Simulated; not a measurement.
**Single-point calculation, with input and output: LaRhSi$_{3}$**

The run: single-point calculation of LaRhSi$_{3}$ (5 atoms in the cell). Method and program: DFT PBE, scalar-relativistic, plane waves, PAW, no spin polarisation.

The structure derives from a Materials Project entry. Figures and captions count atoms from 1; the log counts them from 0 in places.

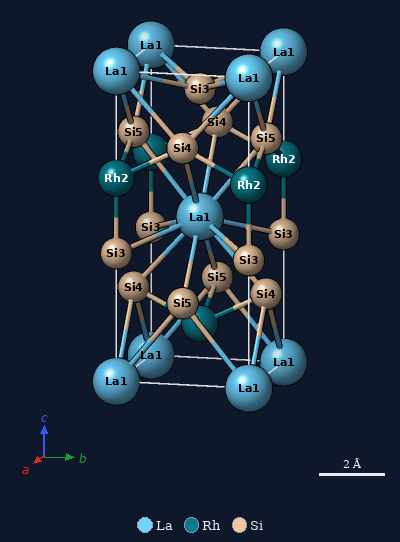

**Figure 1.** The input geometry (ball-and-stick view of the cell 2 times as large as that of the calculation, set on its symmetry axes, seen slightly off an axis; atoms are numbered from 1 in the order of the input).

## The input
```yaml
crystal:
  lattice:
    - [-2.1348677852, 2.1348677852, 4.9346315277]
    - [2.1348677852, -2.1348677852, 4.9346315277]
    - [2.1348677852, 2.1348677852, -4.9346315277]
  atoms:
    - { symbol: La, position: [0.99949889, 0.99949889, 0.0] }
    - { symbol: Rh, position: [0.65453058, 0.65453058, 0.0] }
    - { symbol: Si, position: [0.41193168, 0.41193168, 0.0] }
    - { symbol: Si, position: [0.26201892, 0.76201892, 0.5] }
    - { symbol: Si, position: [0.76201892, 0.26201892, 0.5] }
basis:
  ecutwfc: 420
  ecutrho_ratio: 4
kpoints:
  mp_grid: { grid: [10, 10, 10] }
hamiltonian:
  xc: pbe
scf:
  occupations: { method: gaussian, width: 0.05 }
output:
  forces: true
  stress: true
  eigenvalues: true
```

Machine: 8 threads of AMD EPYC (Zen 3), 189 GiB of memory available, shared host.

Launched with:
```bash
dft run input.yaml --threads 8 --pin off --max-ram 15360MiB --backend cpu --events-out ev --progress --plain --runs-dir out
```

## Log
```
Engine: dft, x86_64-unknown-linux-gnu
Pseudopotentials: kind: paw
Pseudopotential: La, paw, valence charge 11, recommended cutoff 420 eV (normal), La.paw
Pseudopotential: Rh, paw, valence charge 17, recommended cutoff 420 eV (normal), Rh.paw
Pseudopotential: Si, paw, valence charge 4, recommended cutoff 420 eV (normal), Si.paw
Functional definition: PBE
  parameter kappa = 0.804
  parameter beta = 0.06672455060314922
  exchange = pbe_x(kappa = kappa, mu = beta*pi^2/3)
  correlation = pbe_c(beta = beta)
Crystal: 5 atoms, lattice volume = 89.961 Å³
Basis set: ecut = 420 eV, 1753 PW (Γ), exchange–correlation on 80×80×80 points (8 copies of the dense FFT grid, shifted against one another)
Bands: 25, of which v1, the nominal top of the filled ones, is band 20 counted from 1 (19 counted from 0)
Symmetry: 8 space group operations
Space group: I4mm (ITA 107), of the structure as read, at distance tolerance 4.5e-5 Å
k-points: 102 of 1000 (time reversal used)
Non-local potential: La, projectors of the file, l = 0: 3, l = 1: 2, l = 2: 2, l = 3: 3
Non-local potential: Rh, projectors of the file, l = 0: 3, l = 1: 2, l = 2: 2, l = 3: 1
Non-local potential: Si, projectors of the file, l = 0: 2, l = 1: 2, l = 2: 2
PAW form: soft (Blöchl's): semilocal exchange-correlation on the pseudo side does not see the compensation charge
PAW one-centre angular grid: La, 590 points (default); XC on 64 Gauss nodes
PAW one-centre angular grid: Rh, 590 points (default); XC on 64 Gauss nodes
PAW one-centre angular grid: Si, 110 points (default); XC on 64 Gauss nodes
Initial density: superposition of atomic densities (neutral atoms: chi_scale 0, normalization atom), corrected by the library's trained network
Initial wavefunctions: pseudopotential atomic-orbital guess
Functional: x = pbe(κ = 0.804, μ = 0.2195149727645171), c = pbe(β = 0.06672455060314922)
SCF iter   1: F=—  HF=-14564.610147 eV  |F-HF|=—  |Δ(HF+E_count)|=         —  Δρ=3.57e-3  dr2=1.02e-2  ethr=1.77e-3  ⟨swp⟩=5.9  Hψ=11911  notcnv=0
preconditioner: auto → Kerker (q_TF=auto, 2.384 Å⁻¹)  [metal: Δε(μ)=0.032 eV  Ē_g=8.334 eV  σ=0.050 eV  W_gap=0.32  n_scr=14 (ndim 8)  ℏωp=21.4 eV  f_vac=0.000  D(μ)=2.19/eV (n_scr^D=14)]
SCF iter   2: F=—  HF=-14564.610488 eV  |F-HF|=—  |Δ(HF+E_count)|=   3.41e-4  Δρ=1.94e-3  dr2=3.21e-3  ethr=2.56e-5  ⟨swp⟩=2.3  Hψ=4940  notcnv=0  defer=15
SCF iter   3: F=—  HF=-14564.610583 eV  |F-HF|=—  |Δ(HF+E_count)|=   9.44e-5  Δρ=8.56e-4  dr2=9.63e-4  ethr=8.02e-6  ⟨swp⟩=2.0  Hψ=3588  notcnv=0  defer=15
SCF iter   4: F=—  HF=-14564.610477 eV  |F-HF|=—  |Δ(HF+E_count)|=   1.05e-4  Δρ=2.75e-4  dr2=1.03e-4  ethr=2.41e-6  ⟨swp⟩=2.0  Hψ=3423  notcnv=0  defer=16
SCF iter   5: F=—  HF=-14564.610468 eV  |F-HF|=—  |Δ(HF+E_count)|=   9.03e-6  Δρ=1.05e-4  dr2=1.32e-5  ethr=2.57e-7  ⟨swp⟩=2.0  Hψ=3598  notcnv=0  defer=16
SCF iter   6: F=—  HF=-14564.610468 eV  |F-HF|=—  |Δ(HF+E_count)|=   1.85e-7  Δρ=4.28e-5  dr2=2.33e-6  ethr=3.29e-8  ⟨swp⟩=2.1  Hψ=4020  notcnv=0  defer=16
SCF iter   7: F=-14564.610468 eV  HF=-14564.610468 eV  |F-HF|=2.52e-8  |Δ(HF+E_count)|=   2.42e-7  Δρ=6.65e-6  dr2=5.43e-8  ethr=2.50e-10  ⟨swp⟩=7.8  Hψ=13076  notcnv=0
SCF 1 converged in 7 iterations: F = -14564.610468 eV  dr2 = 5.43e-8
  greatest PAW one-centre occupation: 1.000 electrons in one spin orbital (limit 2), on the Rh atom at site 1 (counted from 0), in its partial waves of l = 0
```

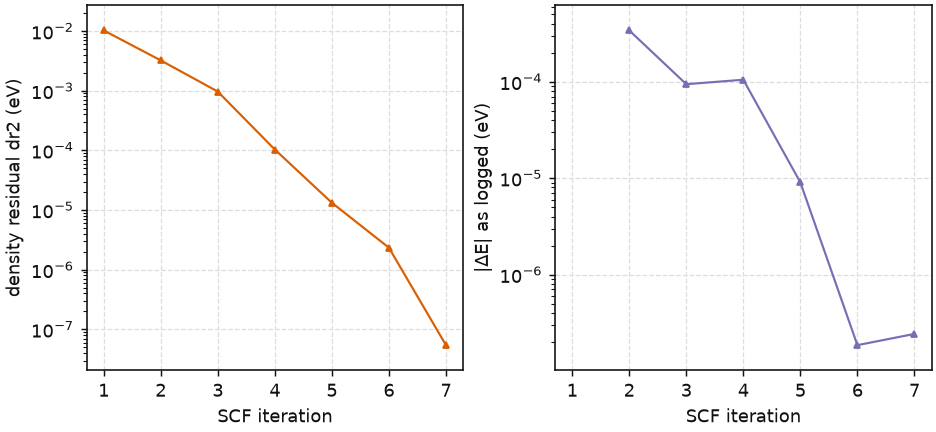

**Figure 2.** Convergence of the self-consistent field: density residual dr2 and size of the energy change against the SCF iteration. The residual falls at every step.

```
SCF converged after 7 iterations
Free energy (F): -14564.610468 eV
Harris-Foulkes:  -14564.610468 eV  (|F-HF|=2.52e-8)
Internal energy: -14564.607700 eV  (E = F + TS)
E sigma→0 (E₀):  -14564.609084 eV
Entropy (-TS):   -0.002768 eV (-0.554 meV/atom)
Fermi energy:    12.968663 eV
--- Per-component energies (eV) ---
  E_band       = -182.626061
  E_kinetic    = 893.230380
  E_local      = -3070.064095  (includes V_loc(G=0)·N_el)
  E_nonlocal   = 525.378944
  E_hartree    = 1191.703162
  E_xc         = -531.305057
  E_vxc        = -572.484127  (∫ρ·V_xc dr)
  E_paw        = -10541.368537  (= ΣΔE_a)
  E_vpaw       = -342.103668  (= ΣTr[D̂ρ^β])
  E_aug_tail   = 0.000934  (compensation charges beyond the density's cutoff)
  E_ewald      = -3032.183432
  E_smearing   = -0.002768  (= −TS)
  E_closure    = -0.000000  (closes the sum)
  Σ components = -14564.610468   (vs F -14564.610468, Δ=0.00e0)
--- Forces (eV/Å), atoms counted from 1 ---
  atom   1  La     0.00000000     0.00000000     0.01903167
  atom   2  Rh    -0.00000000     0.00000000    -0.08227595
  atom   3  Si     0.00000000    -0.00000000    -0.06791712
  atom   4  Si    -0.00000000     0.00000000     0.06550469
  atom   5  Si     0.00000000     0.00000000     0.06550469
  max |Σ_I F_I| component: 1.52e-4 eV/Å
--- Stress (GPa, compression-positive) ---
        1.205806       0.000000       0.000000
        0.000000       1.205806       0.000000
        0.000000       0.000000       0.946574
  P = ⅓ Tr σ = 1.1194 GPa (11.194 kbar)
--- Band table (eV; the first three rows and the last of 102) ---
  k-point 0: bands = ["-65.7363", "-33.6766", "-33.6766", "-33.6533", "-19.3620", "-3.3367", "-3.0799", "-3.0799", "1.4261", "6.5037", "6.6286", "8.0145", "8.0145", "9.4286", "9.7158", "9.9947", "10.4091", "11.2476", "11.2476", "13.2146", "13.2146", "14.1667", "14.3678", "15.0980", "15.2119"]
  k-point 1: bands = ["-65.7363", "-33.6768", "-33.6768", "-33.6533", "-19.3586", "-3.3288", "-3.1278", "-3.1085", "1.6188", "6.2472", "6.4940", "7.8370", "8.1877", "9.6535", "9.9087", "10.0848", "10.2771", "11.3796", "11.4779", "12.2693", "12.9066", "14.3048", "14.6920", "15.1730", "15.1796"]
  k-point 2: bands = ["-65.7363", "-33.6774", "-33.6773", "-33.6531", "-19.3498", "-3.3151", "-3.2254", "-3.1825", "2.1339", "5.5952", "6.3387", "7.7900", "8.5183", "9.4717", "9.7578", "10.1559", "10.5456", "11.0391", "11.6357", "11.9785", "12.9127", "14.5402", "15.0610", "15.1173", "15.1594"]
  k-point 101: bands = ["-65.7363", "-33.6766", "-33.6766", "-33.6534", "-19.3597", "-3.5162", "-3.0864", "-3.0864", "2.3334", "5.2655", "6.3238", "8.4293", "8.4293", "8.5766", "10.0596", "10.5415", "10.5415", "10.7284", "12.7427", "13.7475", "13.7475", "14.4060", "14.4797", "14.9649", "15.1144"]
```

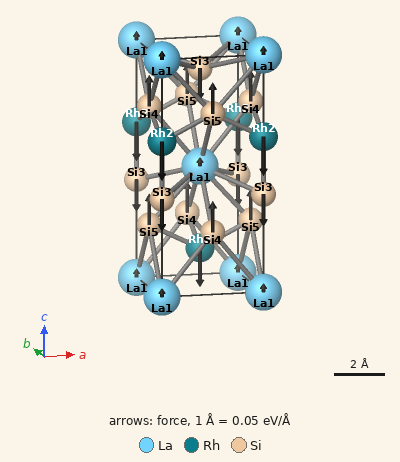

**Figure 3.** Forces on the atoms as black arrows (ball-and-stick view of the cell 2 times as large as that of the calculation, set on its symmetry axes, seen slightly off an axis; atoms are numbered from 1 in the order of the input). The largest act on Rh2 (0.08 eV/Å); all 3 Si atoms (0.07 eV/Å). The geometry is not a stationary point of this energy.

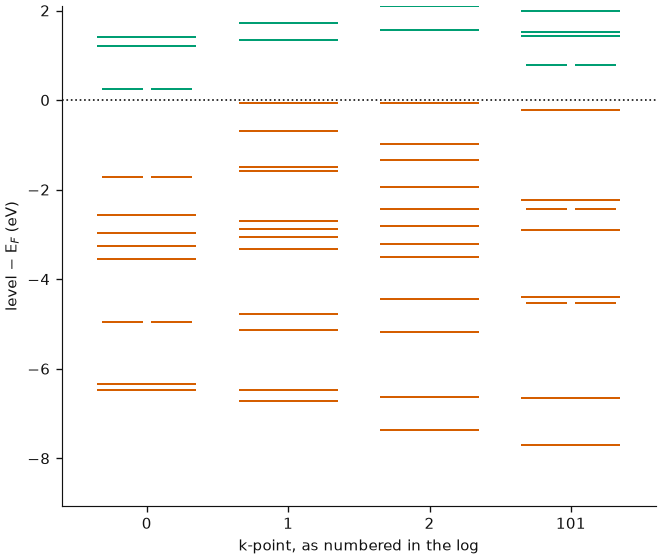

**Figure 4.** Kohn–Sham levels near the Fermi level (dotted) at the few k-points that the log prints; levels within 0.02 eV of each other stand side by side. The system is metallic on the full mesh.

## Summary

- outcome: converged
- space group (tolerance 0.01 Å): I4mm (107)
- electrons treated: 40
- free energy: −14564.6105 eV
- Fermi energy: 12.969 eV
- gap on the k-point mesh: none (metallic)
- pressure: 1.12 GPa
- largest force (length of the vector): 0.082 eV/Å
- wall time: 7.5 s (CPU time 41 s)
- peak memory: 0.58 GiB
